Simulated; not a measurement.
# Phonon-limited resistivity of CeFe2 (Fd-3m), part 3 of 5

Aim: how strongly do electrons couple to phonons in CeFe2 (Fd-3m), and what resistivity does that give?

DFT PBEsol, scalar-relativistic, plane waves, PAW, the trivalent lanthanide norm-conserving with 4f in the core; PAW set nc+soft_1.

So far, resistivity at 300 K (μΩ cm): step 4 (resistivity: q 2×2×2, k 4×4×4, scattering 8×8×8) 33.6. Also log mean phonon energy ħω_log, spin up (meV): step 4 14.3. The relaxed cell has a = 7.384 Å (conventional setting).

### 5. Coupling and resistivity: q 2×2×2, k 6×6×6, scattering 8×8×8

The next rung changes the k mesh of the density and its response.

input.yaml

```yaml
crystal:
  lattice:
    - [0.0, 3.691983993, 3.691983993]
    - [3.691983993, 0.0, 3.691983993]
    - [3.691983993, 3.691983993, 0.0]
  atoms:
    - { symbol: Ce, position: [0.0, 0.0, 0.0], spin: -0.27 }
    - { symbol: Ce, position: [0.25, 0.25, 0.25], spin: -0.27 }
    - { symbol: Fe, position: [0.625, 0.625, 0.625], spin: 2.39 }
    - { symbol: Fe, position: [0.125, 0.625, 0.625], spin: 2.39 }
    - { symbol: Fe, position: [0.625, 0.625, 0.125], spin: 2.39 }
    - { symbol: Fe, position: [0.625, 0.125, 0.625], spin: 2.39 }
kpoints:
  mp_grid: { grid: [6, 6, 6] }
hamiltonian:
  xc: pbesol
  pseudopotentials:
    kind: paw
    paw:
      Ce: "pseudopotentials/pbe/nc/lanthanide_3plus/Ce.nc.paw"
      folder: soft_1
    xc_functional: pbe
scf:
  occupations: { method: gaussian, width: 0.15 }
output:
  eigenvalues: true
  populations: true
magnetization:
  spin_polarized: true
phonons:
  method: dfpt
  qmesh: [2, 2, 2]
  temperatures: { t_max: 1000, t_step: 50 }
  qpath:
    path:
      - [[0.0, 0.0, 0.0], [0.5, 0.0, 0.5], [0.625, 0.25, 0.625]]
      - [[0.375, 0.375, 0.75], [0.0, 0.0, 0.0], [0.5, 0.5, 0.5], [0.5, 0.25, 0.75], [0.5, 0.0, 0.5]]
    npoints: 10
  electrical_resistivity:
    mesh: [8, 8, 8]
    temperatures: [20.0, 50.0, 80.0, 100.0, 150.0, 200.0, 273.0, 300.0, 400.0, 500.0, 600.0, 800.0]
```

The mesh is denser.

On the command line:

```sh
$ dft run input.yaml --threads 8 --pin off --max-ram 20480MiB --backend cpu --events-out ev --progress --plain --runs-dir out
```

Numbers of over 12 decimals in the logs are rounded to 6 here.

The log of the run:

```text
[...]
Crystal: 6 atoms, lattice volume = 100.649 Å³
Basis set: ecut = 653.07327 eV, 3839 PW (Γ), exchange–correlation on 96×96×96 points (8 copies of the dense FFT grid, shifted against one another)
Bands: 58, of which v1, the nominal top of the filled ones, is band 43 counted from 1 (42 counted from 0)
Symmetry: 48 space group operations
[...]
k-points: 16 of 216
[...]
Starting moments: Σ|m| = 10.1 μB on 6 of 6 sites
[...]
SCF 1 converged in 15 iterations: F = -19735.592719 eV  dr2 = 3.42e-9
[...]
SCF iter   6: F=-19735.592719 eV  HF=-19735.592719 eV  |F-HF|=3.64e-12  |Δ(HF+E_count)|=  7.28e-12  Δρ=3.24e-8 (↑2.65e-8 ↓3.24e-8)  dr2=3.52e-12  dr2_m=2.39e-14  M=7.572 μB ∫|m|=9.726 μB  ethr=1.00e-12  ⟨swp⟩=4.0  Hψ=6608  notcnv=0
SCF 2 converged in 6 iterations: F = -19735.592719 eV  dr2 = 3.52e-12
[...]
SCF iter   8: F=-19735.592719 eV  HF=-19735.592719 eV  |F-HF|=7.28e-12  |Δ(HF+E_count)|=  7.28e-12  Δρ=3.35e-8 (↑1.40e-8 ↓3.35e-8)  dr2=2.55e-12  dr2_m=9.56e-14  M=7.572 μB ∫|m|=9.726 μB  ethr=1.00e-12  ⟨swp⟩=1.7  Hψ=2602  notcnv=0
SCF 3 converged in 8 iterations: F = -19735.592719 eV  dr2 = 2.55e-12
[...]
SCF iter   6: F=-19735.592719 eV  HF=-19735.592719 eV  |F-HF|=3.64e-12  |Δ(HF+E_count)|=  7.28e-12  Δρ=3.31e-8 (↑2.72e-8 ↓3.31e-8)  dr2=3.69e-12  dr2_m=2.40e-14  M=7.572 μB ∫|m|=9.726 μB  ethr=1.00e-12  ⟨swp⟩=1.1  Hψ=3852  notcnv=0
SCF 4 converged in 6 iterations: F = -19735.592719 eV  dr2 = 3.69e-12
[...]
SCF converged after 6 iterations
Magnetization: 7.5724 μB (46.7862 up, 39.2138 down)
Absolute magnetization: 9.7255 μB (∫|ρ↑−ρ↓|, with the PAW one-centre terms)
[...]
Per-site moments (μB) at R_I (Å): [(-0.248307, 1.262758), (-0.248307, 1.262758), (2.148113, 1.076884), (2.148113, 1.076884), (2.148113, 1.076884), (2.148113, 1.076884)]
Free energy (F): -19735.592719 eV
[...]
Internal energy: -19735.514398 eV  (E = F + TS)
E sigma→0 (E₀):  -19735.553558 eV
Entropy (-TS):   -0.078321 eV (-13.054 meV/atom)
Fermi energy:    16.353497 eV
[...]
--- Band table (eV; the first three rows and the last of 32) ---
  k-point 0 ↑: bands = [... 39 lower, 14.9936, 14.9947, 14.9947, 15.0317, 15.0317, 16.2178, 16.2178, 16.2178, ... 11 higher]
  k-point 1 ↑: bands = [... 39 lower, 14.9837, 15.0252, 15.0252, 15.4612, 15.4612, 16.0698, 16.1825, 16.1825, ... 11 higher]
  k-point 2 ↑: bands = [... 39 lower, 14.6526, 14.9640, 15.0265, 15.0265, 15.2621, 15.2621, 16.2177, 16.6643, ... 11 higher]
  k-point 15 ↓: bands = [... 39 lower, 16.1305, 16.4695, 16.4695, 17.0155, 17.0155, 17.4615, 17.4615, 18.0135, ... 11 higher]
[...]
ASR residual: 3.735e-5 → 0.000e0 eV/Å²; symmetrization residual: 1.018e-7 eV/Å²
  ASR residual per site (eV/Å²): 3.60e-6 3.60e-6 3.73e-5 3.73e-5 3.73e-5 3.73e-5
[...]
--- Phonons (arbitrary-q DFPT): 3 irreducible q on the 2×2×2 mesh ---
[...]
interpolated dispersion: 62 rows × 18 modes
[...]
--- Electrical resistivity: potentials and phonons of a 2×2×2 supercell ---
[...]
at the Fermi level of each mesh (of a tensor a third of its trace):
[...]
8×8×8     up              1.4455              2.5909    0.2436    0.2576          13.843
          8×8×8   down              5.6389              2.6215    0.7234    0.7473          16.037
          4×4×4     up              1.3396              2.1387    0.2536    0.2643          13.365
          4×4×4   down              4.2956              2.3987    0.5398    0.5656          16.069
  resistivity on the deck's mesh, µΩ·cm:
[...]
20.00     1.0745e-1             yes     1.0745e-1     1.0745e-1     1.0745e-1       1.8098e-1         1.1517e-1
     50.00      1.9737e0              no      1.9737e0      1.9737e0      1.9737e0        2.4195e0          1.9634e0
     80.00      5.6168e0              no      5.6168e0      5.6168e0      5.6168e0        6.1457e0          5.5436e0
    100.00      8.2970e0              no      8.2970e0      8.2970e0      8.2970e0        8.7924e0          8.1820e0
    150.00      1.4875e1              no      1.4875e1      1.4875e1      1.4875e1        1.5333e1          1.4669e1
    200.00      2.1170e1              no      2.1170e1      2.1170e1      2.1170e1        2.1701e1          2.0886e1
    273.00      3.0095e1              no      3.0095e1      3.0095e1      3.0095e1        3.0848e1          2.9707e1
    300.00      3.3352e1              no      3.3352e1      3.3352e1      3.3352e1        3.4217e1          3.2928e1
    400.00      4.5274e1              no      4.5274e1      4.5274e1      4.5274e1        4.6687e1          4.4716e1
    500.00      5.6967e1              no      5.6967e1      5.6967e1      5.6967e1        5.9132e1          5.6267e1
    600.00      6.8409e1              no      6.8409e1      6.8409e1      6.8409e1        7.1496e1          6.7556e1
    800.00      9.0609e1              no      9.0609e1      9.0609e1      9.0609e1        9.5909e1          8.9411e1
[...]
vibrations of 8 cells: unjudged by the run; compare a larger repeat
[...]
--- Löwdin populations: 6 sites ---
  site symbol       q [e]    m [muB]
     0     Ce     11.4587    -0.5883
     1     Ce     11.4587    -0.5883
     2     Fe     15.5981     2.2188
     3     Fe     15.5981     2.2188
     4     Fe     15.5981     2.2188
     5     Fe     15.5981     2.2188
  spilling = 0.008025 (of n_electrons = 86.000000)
```

It took 14 min on 8 threads of Arm Neoverse N1, shared host; peak memory 5.4 GiB; 1.8 h of CPU time.

This step gave:

* magnetization: 7.572 μB
* absolute magnetization: 9.726 μB
* site moments: -0.2483, -0.2483, 2.148, 2.148, 2.148, 2.148 μB
* zero point energy: 0.1602 eV/cell
* highest frequency, solved or plainly interpolated: 201.8 cm⁻¹
* Debye temperature (second moment): 279 K
* resistivity at 300 K: 33.35 μΩ cm
* resistivity times mean free path: 11.4, 11.4, 11.4 × 10⁻¹⁶ Ω m² (xx, yy, zz)
* coupling constant λ, spin up: 0.2436
* coupling constant λ, spin down: 0.7234
* log mean phonon energy ħω_log, spin up: 13.84 meV
* log mean phonon energy ħω_log, spin down: 16.04 meV
* density of states at the Fermi level, spin up: 1.445 states/eV a spin and cell
* density of states at the Fermi level, spin down: 5.639 states/eV a spin and cell
* transport coupling constant λ_tr, spin up: 0.2576, 0.2576, 0.2576 (xx, yy, zz)
* transport coupling constant λ_tr, spin down: 0.7473, 0.7473, 0.7473 (xx, yy, zz)

One curve a spin channel. Eliashberg function α²F against phonon energy:

```
phonon energy (meV)   α²F up  α²F tr up  α²F down  α²F tr down
                  2   7.2e-4     6.5e-4   0.00102       1.0e-3
                  4  0.00660    0.00769    0.0102       0.0128
                  6   0.0193     0.0219    0.0320       0.0558
                  8   0.0536     0.0581    0.0890        0.130
                 10  0.00566    0.00616   0.00640      0.00912
                 12    0.160      0.167     0.339        0.389
                 14    0.139      0.160     0.245        0.259
                 16   0.0965      0.113     0.481        0.565
                 18   0.0383     0.0403     0.119       0.0992
                 20   0.0488     0.0492     0.309        0.227
                 22    0.287      0.299      2.22         2.01
                 24    0.138      0.140     0.385        0.329
```

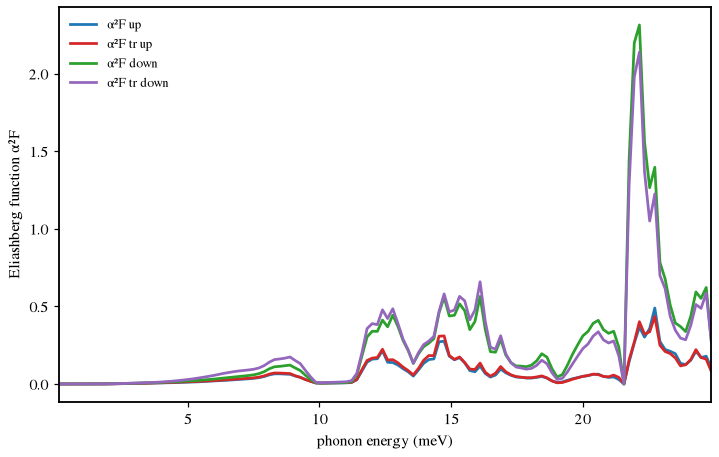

Eliashberg function α²F against phonon energy.

Resistivity, by row:

```
T (K)  ρ_xx (μΩ cm)    ρ_yy    ρ_zz  ρ by Ziman's lowest order, mean  ρ by relaxation times, mean  within 2 % of the coarser mesh
   20        0.1075  0.1075  0.1075                            0.181                       0.1152                             yes
   50         1.974   1.974   1.974                            2.419                        1.963                              no
   80         5.617   5.617   5.617                            6.146                        5.544                              no
  100         8.297   8.297   8.297                            8.792                        8.182                              no
  150         14.87   14.87   14.87                            15.33                        14.67                              no
  200         21.17   21.17   21.17                             21.7                        20.89                              no
  273         30.09   30.09   30.09                            30.85                        29.71                              no
  300         33.35   33.35   33.35                            34.22                        32.93                              no
  400         45.27   45.27   45.27                            46.69                        44.72                              no
  500         56.97   56.97   56.97                            59.13                        56.27                              no
  600         68.41   68.41   68.41                             71.5                        67.56                              no
  800         90.61   90.61   90.61                            95.91                        89.41                              no
```

By its own test the run is not converged in the mesh. λ = 0.626 and 33.4 μΩ cm at 300 K, against 0.613 and 33.6 in the run with q 2×2×2, k 4×4×4, scattering 8×8×8 (+2.1 % and -0.6 %). By the run's own test λ of one spin channel moves by 25 % between its two finest scattering meshes.

[end of part 3 of 5]

[Logs are printed without paths, hosts, clocks, repeated set-up lines and the standing remarks that a program may print on its own settings, such as how far it seeks lower states.]

[Hosts, paths, dates, database ids (printed as entryN), source tags and the programs' standing remarks are cut or masked in the printed files.]
